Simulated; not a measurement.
## Single-point calculation, with input and output: LuNi2B2C

The run: single-point calculation of LuNi2B2C (I4/mmm, 6 atoms in the cell). Method and program: DFT, PBE, plane waves, PAW, no spin polarisation.

The structure derives from a Materials Project entry. Figures and captions count atoms from 1; the log counts them from 0 in places.

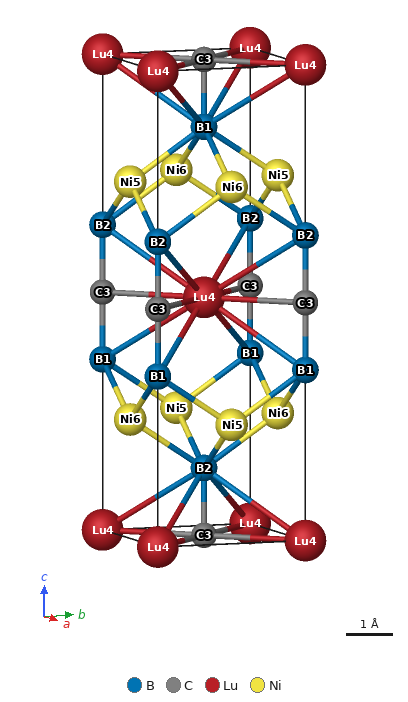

The structure (ball-and-stick view of the cell 2 times as large as that of the calculation, set on its symmetry axes, seen slightly off an axis; atoms are numbered from 1 in the order of the input). An atom can appear more than once, as a periodic image.

### The input
```yaml
crystal:
  lattice:
    - [-1.7356087494, 1.7356087494, 5.2758932726]
    - [1.7356087494, -1.7356087494, 5.2758932726]
    - [1.7356087494, 1.7356087494, -5.2758932726]
  atoms:
    - { symbol: B, position: [0.3585804444, 0.3585804444, 0.0] }
    - { symbol: B, position: [0.6414195556, 0.6414195556, 0.0] }
    - { symbol: C, position: [0.5, 0.5, 0.0] }
    - { symbol: Lu, position: [0.0, 0.0, 0.0] }
    - { symbol: Ni, position: [0.75, 0.25, 0.5] }
    - { symbol: Ni, position: [0.25, 0.75, 0.5] }
basis:
  ecutwfc: 420
kpoints:
  mp_grid: { grid: [4, 4, 4] }
hamiltonian:
  xc: pbe
scf:
  occupations: { method: gaussian, width: 0.05 }
output:
  forces: true
  eigenvalues: true
  stress: true
```

Hardware: 8 threads of Arm Neoverse V1, 24 GiB of memory available, shared host.

Command:
```bash
dft run input.yaml --threads 8 --pin off --max-ram 14336MiB --backend cpu --events-out ev --progress --plain --runs-dir out
```

### What the program printed
```
basis.fft_grid_basis auto: the FFT boxes are laid along the combinations [[1, 0, 1], [0, 1, 1], [0, 0, 1]] of the cell's own vectors, 3.471, 3.471 and 5.819 Å long. The dense box has 24×24×40 points. Along the cell's own vectors, as sized, it would have 40×40×40, 2.78 times as many. Of the 16 symmetry operations that the crystal satisfies within crystal.symmetry.tolerance (time reversal apart; of a slab, those that keep its plane) the dense box along the cell's own vectors carries 16, and the one as laid loses 12 of those. basis.fft_grid_basis: typed keeps the cell's own vectors: state it where this run's energies or levels are differenced outside the engine with another run's, or held beside a run that keeps those vectors.
Engine: dft, aarch64-unknown-linux-gnu
Pseudopotentials: kind: paw
Pseudopotential: B, paw, valence charge 3, recommended cutoff 420 eV (normal), B.paw
Pseudopotential: C, paw, valence charge 4, recommended cutoff 420 eV (normal), C.paw
Pseudopotential: Lu, paw, valence charge 25, recommended cutoff 420 eV (normal), Lu.paw
Pseudopotential: Ni, paw, valence charge 18, recommended cutoff 420 eV (normal), Ni.paw
Functional definition: PBE
  parameter kappa = 0.804
  parameter beta = 0.06672455060314922
  exchange = pbe_x(kappa = kappa, mu = beta*pi^2/3)
  correlation = pbe_c(beta = beta)
Crystal: 6 atoms, lattice volume = 63.571 Å³
Basis set: ecut = 420 eV, 1225 PW (Γ), FFT grids on a1+a3, a2+a3, a3, exchange–correlation on 48×48×80 points (8 copies of the dense FFT grid, shifted against one another)
Bands: 43, of which v1, the nominal top of the filled ones, is band 36 counted from 1 (35 counted from 0)
Symmetry: 16 space group operations
Space group: I4/mmm (ITA 139), of the structure as read, at distance tolerance 4.0e-5 Å
k-points: 13 of 64
Non-local potential: B, projectors of the file, l = 0: 2, l = 1: 2, l = 2: 1
Non-local potential: C, projectors of the file, l = 0: 2, l = 1: 2, l = 2: 1
Non-local potential: Lu, projectors of the file, l = 0: 3, l = 1: 2, l = 2: 2, l = 3: 3
Non-local potential: Ni, projectors of the file, l = 0: 3, l = 1: 2, l = 2: 3, l = 3: 1
PAW form: soft (Blöchl's): semilocal exchange-correlation on the pseudo side does not see the compensation charge
PAW one-centre angular grid: B, 110 points (default); XC on 64 Gauss nodes
PAW one-centre angular grid: C, 110 points (default); XC on 64 Gauss nodes
PAW one-centre angular grid: Lu, 590 points (default); XC on 64 Gauss nodes
PAW one-centre angular grid: Ni, 590 points (default); XC on 64 Gauss nodes
Initial density: superposition of atomic densities (neutral atoms: chi_scale 0, normalization atom), corrected by the library's trained network
Initial wavefunctions: pseudopotential atomic-orbital guess
Functional: x = pbe(κ = 0.804, μ = 0.2195149727645171), c = pbe(β = 0.06672455060314922)
SCF iter   1: F=—  HF=-26977.597640 eV  |F-HF|=—  |Δ(HF+E_count)|=         —  Δρ=5.25e-3  dr2=2.71e-2  ethr=1.77e-3  ⟨swp⟩=5.9  Hψ=2476  notcnv=0  defer=2
preconditioner: auto → Resta (q_TF=auto, 2.779 Å⁻¹)  ε∞=11.4  [insulator: Δε(μ)=0.163 eV  Ē_g=10.534 eV  σ=0.050 eV  W_gap=0.95  n_scr=24 (ndim 8)  ℏωp=33.9 eV  f_vac=0.000  D(μ)=0.21/eV (n_scr^D=0)  ε∞_Penn≈11.4]
SCF iter   2: F=—  HF=-26977.593996 eV  |F-HF|=—  |Δ(HF+E_count)|=   3.64e-3  Δρ=2.36e-3  dr2=8.63e-3  ethr=3.82e-5  ⟨swp⟩=2.2  Hψ=1198  notcnv=0  defer=14
SCF iter   3: F=—  HF=-26977.592949 eV  |F-HF|=—  |Δ(HF+E_count)|=   1.05e-3  Δρ=8.54e-4  dr2=8.84e-4  ethr=1.22e-5  ⟨swp⟩=2.2  Hψ=789  notcnv=0  defer=4
automatic band count: iteration 3 solves 42 bands in place of 43: the levels show a gap, and the empty bands left out lie too high to hold charge; the band table lists the bands solved (type scf.n_extra_bands for more)
SCF iter   4: F=—  HF=-26977.592852 eV  |F-HF|=—  |Δ(HF+E_count)|=   9.62e-5  Δρ=3.72e-4  dr2=7.46e-5  ethr=1.24e-6  ⟨swp⟩=2.0  Hψ=909  notcnv=0  defer=4
SCF iter   5: F=—  HF=-26977.592787 eV  |F-HF|=—  |Δ(HF+E_count)|=   6.59e-5  Δρ=1.69e-4  dr2=1.99e-5  ethr=1.05e-7  ⟨swp⟩=3.0  Hψ=1025  notcnv=0  defer=4
SCF iter   6: F=—  HF=-26977.592796 eV  |F-HF|=—  |Δ(HF+E_count)|=   9.84e-6  Δρ=4.62e-5  dr2=2.24e-6  ethr=2.80e-8  ⟨swp⟩=2.1  Hψ=889  notcnv=0  defer=4
SCF iter   7: F=—  HF=-26977.592796 eV  |F-HF|=—  |Δ(HF+E_count)|=   4.95e-7  Δρ=1.86e-5  dr2=2.50e-7  ethr=3.16e-9  ⟨swp⟩=2.0  Hψ=920  notcnv=0  defer=4
SCF iter   8: F=-26977.592796 eV  HF=-26977.592796 eV  |F-HF|=1.10e-8  |Δ(HF+E_count)|=   4.01e-8  Δρ=4.34e-6  dr2=1.28e-8  ethr=1.41e-10  ⟨swp⟩=10.5  Hψ=3142  notcnv=0
SCF 1 converged in 8 iterations: F = -26977.592796 eV  dr2 = 1.28e-8
  greatest PAW one-centre occupation: 1.000 electrons in one spin orbital (limit 2), on the Ni atom at site 5 (counted from 0), in its partial waves of l = 1
```

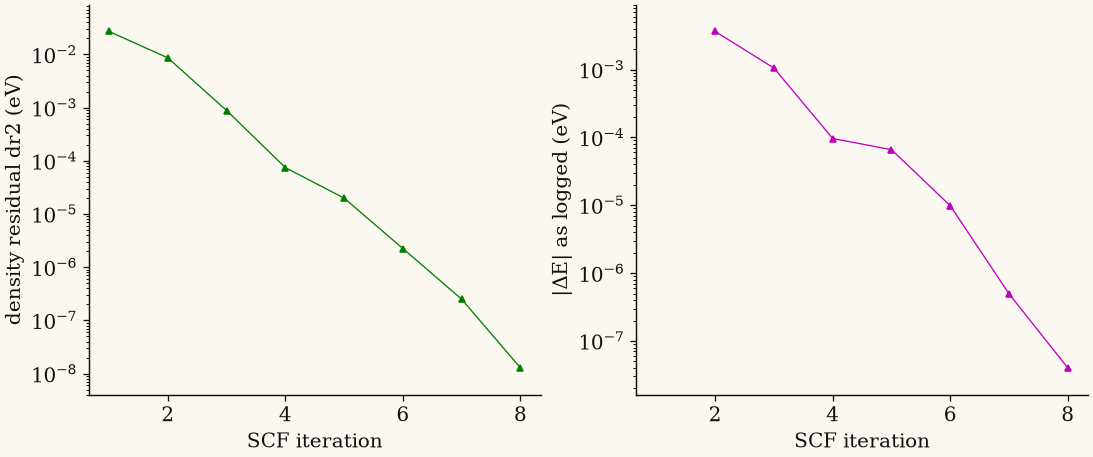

Convergence of the self-consistent field: density residual dr2 and size of the energy change against the SCF iteration. The residual falls at every step.

```
SCF converged after 8 iterations
Free energy (F): -26977.592796 eV
Harris-Foulkes:  -26977.592796 eV  (|F-HF|=1.10e-8)
Internal energy: -26977.592611 eV  (E = F + TS)
E sigma→0 (E₀):  -26977.592703 eV
Entropy (-TS):   -0.000185 eV (-0.031 meV/atom)
Fermi energy:    15.982615 eV
--- Per-component energies (eV) ---
  E_band       = -512.538802
  E_kinetic    = 1175.825242
  E_local      = -14491.140086  (includes V_loc(G=0)·N_el)
  E_nonlocal   = 1889.612468
  E_hartree    = 6116.527138
  E_xc         = -504.314193
  E_vxc        = -618.504168  (∫ρ·V_xc dr)
  E_paw        = -10885.044421  (= ΣΔE_a)
  E_vpaw       = -701.380781  (= ΣTr[D̂ρ^β])
  E_aug_tail   = 0.000958  (compensation charges beyond the density's cutoff)
  E_ewald      = -10279.059718
  E_smearing   = -0.000185  (= −TS)
  E_closure    = -0.000000  (closes the sum)
  Σ components = -26977.592796   (vs F -26977.592796, Δ=0.00e0)
--- Forces (eV/Å), atoms counted from 1 ---
  atom   1  B      0.00000000     0.00000000    -0.11896113
  atom   2  B      0.00000000     0.00000000     0.11896113
  atom   3  C     -0.00000000     0.00000000     0.00000000
  atom   4  Lu     0.00000000     0.00000000     0.00000000
  atom   5  Ni     0.00000000    -0.00000000     0.00000000
  atom   6  Ni    -0.00000000    -0.00000000     0.00000000
  max |Σ_I F_I| component: 5.20e-18 eV/Å
--- Stress (GPa, compression-positive) ---
       -0.073359       0.000000       0.000000
        0.000000      -0.073359      -0.000000
        0.000000      -0.000000      -0.575230
  P = ⅓ Tr σ = -0.2406 GPa (-2.406 kbar)
--- Band table (eV; the first three rows and the last of 13) ---
  k-point 0: bands = ["-87.5653", "-87.5379", "-48.0386", "-48.0386", "-47.9158", "-47.9158", "-47.8935", "-47.8665", "-39.7467", "-10.4990", "-10.3833", "-10.3833", "2.1661", "7.1813", "7.2325", "10.7330", "11.1856", "11.1856", "11.4306", "11.4536", "11.4536", "11.4878", "11.5026", "12.0588", "12.0588", "12.4195", "13.3127", "13.8838", "13.8838", "14.3710", "15.0155", "15.0695", "15.0695", "15.5631", "15.5631", "15.6828", "15.8664", "16.0489", "20.3318", "20.3923", "20.6084", "22.3832"]
  k-point 1: bands = ["-87.5584", "-87.5447", "-48.0462", "-47.9851", "-47.9716", "-47.9100", "-47.8867", "-47.8732", "-39.7364", "-10.5372", "-10.5138", "-10.4636", "3.0468", "7.3215", "8.2417", "10.4799", "11.2992", "11.3170", "11.4111", "11.4548", "11.4594", "11.4845", "11.5087", "11.5407", "11.8195", "12.0754", "12.7844", "13.1026", "13.3743", "13.9397", "14.1230", "14.2612", "14.5023", "14.5248", "14.5694", "16.2419", "16.3701", "19.8743", "20.0139", "20.9165", "21.0465", "21.1332"]
  k-point 2: bands = ["-87.5515", "-87.5515", "-48.0539", "-48.0539", "-47.9042", "-47.9042", "-47.8799", "-47.8798", "-39.7262", "-10.6436", "-10.6425", "-10.4307", "3.0971", "7.6872", "10.2602", "10.5820", "10.7497", "11.3895", "11.4143", "11.4793", "11.4797", "11.4799", "11.4996", "11.5110", "11.7343", "12.0928", "12.9032", "12.9727", "13.0188", "13.2361", "13.5917", "14.0989", "14.4579", "14.6809", "14.6853", "15.0932", "16.2129", "18.0070", "19.5723", "19.9481", "21.7107", "22.4387"]
  k-point 12: bands = ["-87.5653", "-87.5379", "-48.0386", "-48.0386", "-47.9158", "-47.9158", "-47.8936", "-47.8665", "-39.7466", "-10.5044", "-10.3831", "-10.3831", "2.3811", "5.5984", "9.7179", "10.1492", "11.2557", "11.2557", "11.4435", "11.4811", "11.4811", "11.4828", "11.5608", "12.1310", "12.1310", "12.4303", "13.0697", "13.0697", "13.4644", "13.9046", "14.1044", "14.8215", "14.8215", "15.0171", "15.6828", "16.6052", "18.7054", "18.7054", "18.7744", "18.7744", "20.3463", "20.5739"]
```

### Results in brief

- outcome: converged
- space group (tolerance 0.01 Å): I4/mmm (139)
- electrons treated: 71
- free energy: −26977.5928 eV
- Fermi energy: 15.983 eV
- gap on the k-point mesh: none (metallic)
- pressure: −0.24 GPa
- largest force (length of the vector): 0.119 eV/Å
- wall time: 0.71 s (CPU time 3.7 s)
- peak memory: 0.41 GiB

### Notes

Settings chosen away from the usual ones: kpoints.mp_grid.grid set to [4, 4, 4] (from [12, 12, 12]). These settings are looser than, or depart from, a standard set-up, so the numbers are not reference values for this system. The run has no spin polarisation, so a magnetic state may lie lower.
